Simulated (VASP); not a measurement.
# Structure of EuCr₂As₂

EuCr₂As₂, tetragonal, space group I4/mmm (No. 139), with a = 3.776 Å and c = 12.183 Å. Cell and atoms were relaxed with PBEsol in VASP.

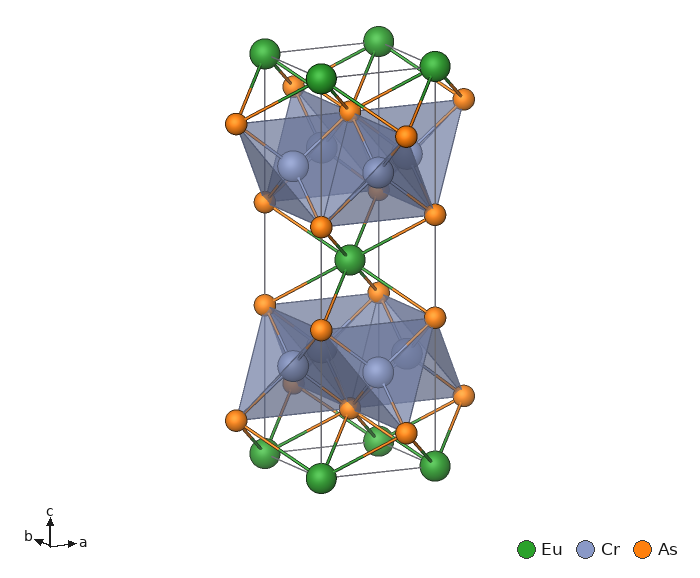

The Cr atoms sit inside the shaded polyhedra. The frame is the conventional cell. Atoms beyond the cell are drawn where they complete the neighbours of those inside.

Around each Eu lie eight As, at the corners of a distorted cube, 3.10 Å away. Around each Cr lie four As, at the corners of a tetrahedron, 2.40 Å away. The EuAs₈ cubes share faces and edges with one another. The CrAs₄ tetrahedra share edges and corners with one another. Each As is bound to four Cr and four Eu. Taken together, the bonds run through the whole crystal in three dimensions.

The conventional cell holds 2 formula units in 173.7 Å³, which makes a density of 7.76 g/cm³.

The run (VASP, cell relaxation, PBEsol, spin-polarised, EuCr2As2, 5 atoms, k-mesh 8×8×8, cutoff 450 eV) took 16 min on 8 MPI ranks of Intel Xeon 6975P-C (Granite Rapids), shared host.
